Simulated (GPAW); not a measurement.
## PbI2 (P-3m1): G0W0 on several meshes in GPAW

Aim: the GW shift of PbI2 (P-3m1) against the k mesh.

Calculated with GPAW 26.7.0; PBE and many-body steps on it, plane waves.

### Step 1. Set-up

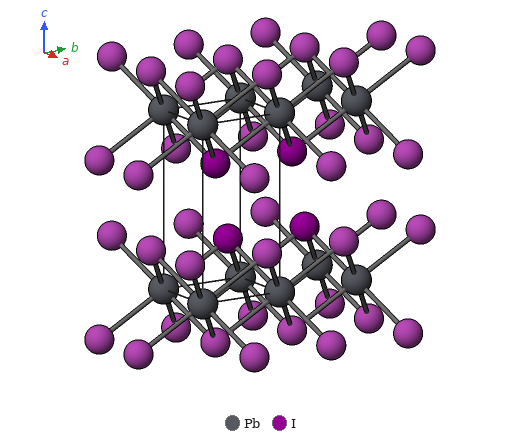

The cell as given, slightly off an axis (lead dark grey, iodine purple). 1×2×1 cells are drawn. Some periodic images of atoms are drawn too.

Structure file:

```cif
data_structure
_symmetry_space_group_name_H-M 'P-3m1'
_symmetry_Int_Tables_number 164
_cell_length_a 4.5550
_cell_length_b 4.5550
_cell_length_c 6.9770
_cell_angle_alpha 90.000
_cell_angle_beta 90.000
_cell_angle_gamma 120.000
_cell_volume 125.36
loop_
_atom_site_label
_atom_site_type_symbol
_atom_site_symmetry_multiplicity
_atom_site_Wyckoff_symbol
_atom_site_fract_x
_atom_site_fract_y
_atom_site_fract_z
_atom_site_occupancy
Pb1 Pb 1 a 0.00000 0.00000 0.00000 1
I1 I 2 d 0.33333 0.66667 0.26500 1
```

The cell and positions come from the Crystallography Open Database and are kept as given unless a step says otherwise. Spin-orbit coupling is left out unless a step names it.

### Step 2. Empty states on the mesh, 3×3×4 mesh, 815 bands

This step: GPAW 26.7.0; DFT, PBE, plane waves, PAW.

The sums over transitions need many empty states on a uniform mesh; this step solves for them.

run.py

```python
import json
import numpy as np
from gpaw.mpi import world
from gpaw import GPAW

calc = GPAW('gs.gpw').fixed_density(kpts={'size': (3, 3, 4), 'gamma': True},
    parallel={'domain': 1, 'band': 1},
    txt='nscf.txt')
calc.diagonalize_full_hamiltonian(nbands=815)
calc.write('full.gpw', mode='all')
res = {}
kpts = calc.get_ibz_k_points()
res['kpts'] = kpts
res['eigenvalues'] = [calc.get_eigenvalues(kpt=k) for k in range(len(kpts))]
res['n_electrons'] = calc.get_number_of_electrons()

if world.rank == 0:
    with open('result.json', 'w') as f:
        json.dump(res, f, default=lambda x: x.tolist())
```

On the command line:

```
$ mpirun -n 4 gpaw python run.py
```

Numbers of over 12 decimals in the logs are rounded to 6 here.

The log of the run:

```text
Diagonalizing LCAO Hamiltonian
Converting LCAO to pw mode
convergence criteria:
- Maximum integral of absolute [eigenst]ate change: 4e-08 eV^2 / valence electron
maximum number of iterations: 100

SCF iterations
|iter     |     time |      energy | eigst |  dens |
|iter:   1|  |             | +1.09 |       |
|iter:   2|  |             | -0.02 |       |
|iter:   3|  |             | -1.21 |       |
[...]
|iter:   9|  |             | -6.43 |       |
|iter:  10|  |             | -7.19 |       |
|iter:  11|  |             | -7.81c|       |
SCF steps: 11
  __  _  _
 | _ |_)|_||  |
 |__||  | ||/\| - 26.7.0

Input parameters:
  mode=PW(ecut=450.000000),
  convergence={'density': 1e-06, 'bands': -3},
  gpts=array([24, 24, 35]),
  kpts=MonkhorstPack(size=(3, 3, 4), gamma=True),
  maxiter=100,
  nbands=21,
  occupations=Occupations(name='fermi-dirac', width=0.001, fixmagmom=False),
  parallel={'domain': 1, 'band': 1},
  xc=XC(name='PBE')
Matrix size: 2712x2712
# Writing to full.gpw (mode='all')
  [... matrices ...]

timing:  # [seconds]
  Total: 64.131  # ━━━━━━━━━━━━━━━━━━━━━━━━━━━━━━━━━━━━━━━━━━━━━━━━━━━━━━━━━━
```

Run time: 70 s. Hardware: 4 MPI ranks of Arm Neoverse V1, shared host; peak memory 3.2 GiB; 4.6 min of CPU time.

This step gave:

```yaml
gap: 2.196 eV
k_of_the_valence_top: 0, 0, 0.5
k_of_the_conduction_bottom: 0, 0, 0.5
least_direct_gap: 2.196 eV
k_points_computed: 10
lowest_point_of_the_top_converged_band_above_the_valence_top: 191.8154 eV
```

On this mesh the gap is 2.196 eV.

### Step 3. 3×3×4

G0W0 replaces the xc potential by the self-energy, built once from these orbitals. Only a window of levels is corrected, while the sums run over the empty bands that the input names.

This step: G0W0 on PBE, plane waves, PAW.

run.py

```python
import json
import numpy as np
from gpaw.mpi import world
from gpaw.response.g0w0 import G0W0

gw = G0W0('full.gpw',
    filename='gw',
    kpts=[0, 2],
    bands=(12, 16),
    ecut=120,
    nbands=374,
    integrate_gamma='WS',
    ppa=True)
gw.calculate()
res = {mode: {k: v for k, v in r.items() if k != 'sigma_eskwn'}
       for mode, r in gw.all_results.items()}

if world.rank == 0:
    with open('result.json', 'w') as f:
        json.dump(res, f, default=lambda x: x.tolist())
```

On the command line:

```
$ mpirun -n 4 gpaw python run.py
```

The log of the run:

```text
Using integrator: PointIntegrator
FrequencyGridDescriptor(from 0.000+0.000j to 0.000+27.211j eV, 2 points)
Nonperiodic BCs:  [False False False]
Using integrator: PointIntegrator
FrequencyGridDescriptor(from 0.000+0.000j to 0.000+27.211j eV, 2 points)
Nonperiodic BCs:  [False False False]
  ___  _ _ _
 |   || | | |
 | | || | | |
 |__ ||_____|
 |___|

BZ k-points: Symmetries present (total): 12

  [... matrices ...]
36 k-points: 3 x 3 x 4 Monkhorst-Pack grid + [0.000000,0.000000,1/8]
10 k-points in the irreducible part of the Brillouin zone
       k-points in crystal coordinates                weights
   0:     0.00000000    0.00000000    0.00000000          1/36
   1:     0.00000000    0.00000000    0.25000000          2/36
   2:     0.00000000    0.00000000    0.50000000          1/36
   3:     0.33333333    0.00000000   -0.25000000          6/36
   4:     0.33333333    0.00000000    0.00000000          6/36
   5:     0.33333333    0.00000000    0.25000000          6/36
   6:     0.33333333    0.00000000    0.50000000          6/36
   7:     0.33333333    0.33333333    0.00000000          2/36
   8:     0.33333333    0.33333333    0.25000000          4/36
   9:     0.33333333    0.33333333    0.50000000          2/36

Distributing spins, k-points and bands (1 x 2 x 4) over 4 processes
Number of blocks: 1

Quasi particle states:
k-points (IBZ indices): [0, 2]
Band range: (12, 16)
  [... matrices ...]
Computational parameters:
Plane wave cut-off: 120 eV
Number of bands: 374
Coulomb cutoff: None
Broadening: 0.1 eV

fxc modes: GW
Kernel: RPA
Using Godby-Needs plasmon-pole approximation:
  Fitting energy: i*E0, E0 = 1.000 Hartree
Summing all q:

Calculating screened Coulomb potential
No Coulomb truncation
FrequencyGridDescriptor(from 0.000+0.000j to 0.000+27.211j eV, 2 points)
Removing empty qpoint cache files...

Calculating chi0 body with:
    Ground state adapter containing:
    Number of spins: 1
    Number of kpoints: 36
    Number of irreducible kpoints: 10
    Number of completely occupied states: 14
    Number of partially occupied states: 14
    Occupied states memory: 4.306640625 M / cpu

    Linear response parametrization:
    q_c: [0.0, 0.0, 0.0]
    Number of frequency points: 2
    Planewave cutoff: 120.0
    Number of bands: 374
    Number of planewaves: 379
    Broadening (eta): 1e-06
    comm.size: 4
    kncomm.size: 4
    blockcomm.size: 1

    Memory estimate of potentially large arrays:
        chi0_wGG: 4.383575 M / cpu
Integrating chi0 body.

Symmetries of q_c:
    Direct symmetries (Uq -> q): 12
    Indirect symmetries (TUq -> q): 0
In total 12 allowed symmetries.

  [... matrices ...]
10 groups of equivalent kpoints. 72.222222% reduction.

Integral kind: response function
Integrating chi0 head and wings.

Symmetries of q_c:
    Direct symmetries (Uq -> q): 12
    Indirect symmetries (TUq -> q): 0
In total 12 allowed symmetries.

  [... matrices ...]
10 groups of equivalent kpoints. 72.222222% reduction.

Integral kind: response function wings

Calculating chi0 body with:
    Ground state adapter containing:
    Number of spins: 1
    Number of kpoints: 36
    Number of irreducible kpoints: 10
    Number of completely occupied states: 14
    Number of partially occupied states: 14
    Occupied states memory: 4.306640625 M / cpu

[... the further q-points ...]

Results:
f:      Occupation numbers
eps:     KS-eigenvalues [eV]
vxc:     KS vxc [eV]
exx:     Exact exchange [eV]
sigma:   Self-energies [eV]
dsigma:  Self-energy derivatives
Z:       Renormalization factors
qp:      QP-energies [eV]

k-point 0 (0): (0.000, 0.000, 0.000)                GW
band       f     eps     vxc     exx   sigma  dsigma       Z      qp
                                                                   GW
  12   1.000   1.761 -14.513 -17.400   1.778  -0.275   0.784   0.891
  13   1.000   1.986 -14.620 -17.270   1.663  -0.273   0.786   1.210
  14   0.000   5.152 -11.101  -7.428  -3.378  -0.232   0.812   5.392
  15   0.000   6.051 -12.349  -8.498  -3.446  -0.239   0.807   6.378

k-point 1 (2): (0.000, 0.000, 0.500)                GW
band       f     eps     vxc     exx   sigma  dsigma       Z      qp
                                                                   GW
  12   1.000   1.938 -14.719 -17.517   1.719  -0.272   0.786   1.090
  13   1.000   2.718 -15.313 -17.194   1.056  -0.257   0.795   2.062
  14   0.000   4.914 -10.973  -7.319  -3.368  -0.227   0.815   5.147
  15   0.000   5.860 -12.015  -8.258  -3.391  -0.236   0.809   6.157
```

It took 3.7 min on 4 MPI ranks; peak memory 2.1 GiB; 15 min of CPU time.

This step gave:

- G0W0 gap on the points computed: 3.085 eV
- least direct G0W0 gap on the computed points: 3.085 eV
- Z at the valence top: 0.7954
- Z at the conduction bottom: 0.8148
- starting gap on the mesh: 2.196 eV
- k of the valence top: 0, 0, 0.5
- k of the conduction bottom: 0, 0, 0.5

The gap on the mesh goes from 2.20 eV to 3.09 eV, a correction of +0.89 eV.

### Step 4. Empty states on the mesh, 3×3×2 mesh, 384 bands

This step: DFT, PBE, plane waves, PAW.

run.py

```python
import json
import numpy as np
from gpaw.mpi import world
from gpaw import GPAW

calc = GPAW('gs.gpw').fixed_density(kpts={'size': (3, 3, 2), 'gamma': True},
    parallel={'domain': 1, 'band': 1},
    txt='nscf.txt')
calc.diagonalize_full_hamiltonian(nbands=384)
calc.write('full.gpw', mode='all')
res = {}
kpts = calc.get_ibz_k_points()
res['kpts'] = kpts
res['eigenvalues'] = [calc.get_eigenvalues(kpt=k) for k in range(len(kpts))]
res['n_electrons'] = calc.get_number_of_electrons()

if world.rank == 0:
    with open('result.json', 'w') as f:
        json.dump(res, f, default=lambda x: x.tolist())
```

On the command line:

```
$ mpirun -n 4 gpaw python run.py
```

The log of the run:

```text
Diagonalizing LCAO Hamiltonian
Converting LCAO to pw mode
convergence criteria:
- Maximum integral of absolute [eigenst]ate change: 4e-08 eV^2 / valence electron
maximum number of iterations: 100

SCF iterations
|iter     |     time |      energy | eigst |  dens |
|iter:   1|  |             | +1.07 |       |
|iter:   2|  |             | -0.03 |       |
|iter:   3|  |             | -1.09 |       |
[...]
|iter:   9|  |             | -6.23 |       |
|iter:  10|  |             | -6.96 |       |
|iter:  11|  |             | -7.61c|       |
SCF steps: 11
  __  _  _
 | _ |_)|_||  |
 |__||  | ||/\| - 26.7.0

Input parameters:
  mode=PW(ecut=450.000000),
  convergence={'density': 1e-06, 'bands': -3},
  gpts=array([24, 24, 35]),
  kpts=MonkhorstPack(size=(3, 3, 2), gamma=True),
  maxiter=100,
  nbands=21,
  occupations=Occupations(name='fermi-dirac', width=0.001, fixmagmom=False),
  parallel={'domain': 1, 'band': 1},
  xc=XC(name='PBE')
Matrix size: 2683x2683
# Writing to full.gpw (mode='all')
  [... matrices ...]

timing:  # [seconds]
  Total: 38.260  # ━━━━━━━━━━━━━━━━━━━━━━━━━━━━━━━━━━━━━━━━━━━━━━━━━━━━━━━━━━
```

The job ended after 43 s (4 MPI ranks; peak memory 2.6 GiB).

This step gave:

```yaml
gap: 2.196 eV
k_of_the_valence_top: 0, 0, 0.5
k_of_the_conduction_bottom: 0, 0, 0.5
least_direct_gap: 2.196 eV
k_points_computed: 6
lowest_point_of_the_top_converged_band_above_the_valence_top: 111.9983 eV
```

On this mesh the gap is 2.196 eV.

### Step 5. 3×3×2

This step: G0W0 on PBE, plane waves, PAW.

run.py

```python
import json
import numpy as np
from gpaw.mpi import world
from gpaw.response.g0w0 import G0W0

gw = G0W0('full.gpw',
    filename='gw',
    kpts=[0, 1],
    bands=(12, 16),
    ecut=120,
    nbands=374,
    integrate_gamma='WS',
    ppa=True)
gw.calculate()
res = {mode: {k: v for k, v in r.items() if k != 'sigma_eskwn'}
       for mode, r in gw.all_results.items()}

if world.rank == 0:
    with open('result.json', 'w') as f:
        json.dump(res, f, default=lambda x: x.tolist())
```

On the command line:

```
$ mpirun -n 4 gpaw python run.py
```

The log of the run:

```text
Using integrator: PointIntegrator
FrequencyGridDescriptor(from 0.000+0.000j to 0.000+27.211j eV, 2 points)
Nonperiodic BCs:  [False False False]
Using integrator: PointIntegrator
FrequencyGridDescriptor(from 0.000+0.000j to 0.000+27.211j eV, 2 points)
Nonperiodic BCs:  [False False False]
  ___  _ _ _
 |   || | | |
 | | || | | |
 |__ ||_____|
 |___|

BZ k-points: Symmetries present (total): 12

  [... matrices ...]
18 k-points: 3 x 3 x 2 Monkhorst-Pack grid + [0.000000,0.000000,1/4]
6 k-points in the irreducible part of the Brillouin zone
       k-points in crystal coordinates                weights
   0:     0.00000000    0.00000000    0.00000000          1/18
   1:     0.00000000    0.00000000    0.50000000          1/18
   2:     0.33333333    0.00000000    0.00000000          6/18
   3:     0.33333333    0.00000000    0.50000000          6/18
   4:     0.33333333    0.33333333    0.00000000          2/18
   5:     0.33333333    0.33333333    0.50000000          2/18

Distributing spins, k-points and bands (1 x 2 x 4) over 4 processes
Number of blocks: 1

Quasi particle states:
k-points (IBZ indices): [0, 1]
Band range: (12, 16)
  [... matrices ...]
Computational parameters:
Plane wave cut-off: 120 eV
Number of bands: 374
Coulomb cutoff: None
Broadening: 0.1 eV

fxc modes: GW
Kernel: RPA
Using Godby-Needs plasmon-pole approximation:
  Fitting energy: i*E0, E0 = 1.000 Hartree
Summing all q:

Calculating screened Coulomb potential
No Coulomb truncation
FrequencyGridDescriptor(from 0.000+0.000j to 0.000+27.211j eV, 2 points)
Removing empty qpoint cache files...

Calculating chi0 body with:
    Ground state adapter containing:
    Number of spins: 1
    Number of kpoints: 18
    Number of irreducible kpoints: 6
    Number of completely occupied states: 14
[...]
q_c: [0.0, 0.0, 0.0]
    Number of frequency points: 2
    Planewave cutoff: 120.0
    Number of bands: 374
    Number of planewaves: 379
    Broadening (eta): 1e-06
    comm.size: 4
    kncomm.size: 4
    blockcomm.size: 1

    Memory estimate of potentially large arrays:
        chi0_wGG: 4.383575 M / cpu
Integrating chi0 body.

Symmetries of q_c:
    Direct symmetries (Uq -> q): 12
    Indirect symmetries (TUq -> q): 0
In total 12 allowed symmetries.

  [... matrices ...]
6 groups of equivalent kpoints. 66.666667% reduction.

Integral kind: response function
Integrating chi0 head and wings.

Symmetries of q_c:
    Direct symmetries (Uq -> q): 12
    Indirect symmetries (TUq -> q): 0
In total 12 allowed symmetries.

  [... matrices ...]
6 groups of equivalent kpoints. 66.666667% reduction.

Integral kind: response function wings

Calculating chi0 body with:
    Ground state adapter containing:
    Number of spins: 1
    Number of kpoints: 18
    Number of irreducible kpoints: 6
    Number of completely occupied states: 14
    Number of partially occupied states: 14
    Occupied states memory: 4.306640625 M / cpu

[... the further q-points ...]

Results:
f:      Occupation numbers
eps:     KS-eigenvalues [eV]
vxc:     KS vxc [eV]
exx:     Exact exchange [eV]
sigma:   Self-energies [eV]
dsigma:  Self-energy derivatives
Z:       Renormalization factors
qp:      QP-energies [eV]

k-point 0 (0): (0.000, 0.000, 0.000)                GW
band       f     eps     vxc     exx   sigma  dsigma       Z      qp
                                                                   GW
  12   1.000   1.761 -14.513 -17.404   1.791  -0.277   0.783   0.900
  13   1.000   1.986 -14.620 -17.272   1.676  -0.274   0.785   1.220
  14   0.000   5.152 -11.101  -7.430  -3.386  -0.233   0.811   5.383
[...]
k-point 1 (1): (0.000, 0.000, 0.500)                GW
band       f     eps     vxc     exx   sigma  dsigma       Z      qp
                                                                   GW
[...]
14   0.000   4.914 -10.973  -7.298  -3.399  -0.229   0.814   5.139
  15   0.000   5.860 -12.015  -8.253  -3.406  -0.237   0.809   6.148
```

Wall time 95 s (4 MPI ranks); peak memory 1.8 GiB.

This step gave:

```yaml
g0w0_gap_on_the_points_computed: 3.070 eV
least_direct_g0w0_gap_on_the_computed_points: 3.070 eV
z_at_the_valence_top: 0.7945
z_at_the_conduction_bottom: 0.8138
starting_gap_on_the_mesh: 2.196 eV
k_of_the_valence_top: 0, 0, 0.5
k_of_the_conduction_bottom: 0, 0, 0.5
```

Against G0W0 in GPAW (3×3×4 mesh, 374 bands, screening to 120 eV, Godby-Needs plasmon pole), the gap moves by −0.015 eV.

### Step 6. The runs together

Times are wall times on 4 MPI ranks of Arm Neoverse V1, shared host, good to a factor of about two.

| run | mesh | bands | screening cutoff (eV) | DFT gap (eV) | gap on the mesh (eV) | direct (eV) | time |
| --- | --- | --- | --- | --- | --- | --- | --- |
| 3×3×4 | 3×3×4 | 374 | 120 | 2.196 | 3.085 | 3.085 | 3.7 min |
| 3×3×2 | 3×3×2 | 374 | 120 | 2.196 | 3.070 | 3.070 | 95 s |

### Step 7. Summary of results

```yaml
3x3x4: 3.085 eV
3x3x2: 3.070 eV
known_limits: not at the basis limit; no spin-orbit coupling; coarse k mesh
```

In words: 3×3×2: −0.015 eV against 3×3×4. Bands and cutoff are finite, so the gap is not at the basis limit. The miss can reach some tenths of an eV and take either sign; the mesh is an error of its own. These stock PAW sets were not made for GW; the filled d or f shell of I lies in the frozen core, which bears on start and correction. In the G0W0 runs levels were corrected at 2 k points alone, so a gap called «on the mesh» is the least over those, and an edge elsewhere would be missed. The 3×3×4 mesh is coarse for this cell, which bears on the long-range parts of exchange and screening. Where an edge is built on 6p states of lead, bismuth or thallium, scalar-relativistic gaps usually stand too wide, by a few tenths to over one eV. The many-body steps are scalar-relativistic: spin-orbit coupling is not in them.

[Paths, hosts, dates, memory and timing lines, banners, echoed tables and standing remarks are left out of the program output.]

[Logs are printed without paths, hosts, clocks, repeated set-up lines and the standing remarks that a program may print on its own settings, such as how far it seeks lower states.]

[Runs of the session that timed out or met a known fault of the program may be left out.]

[Hosts, paths, dates, database ids (printed as entryN), source tags and the programs' standing remarks are cut or masked in the printed files.]
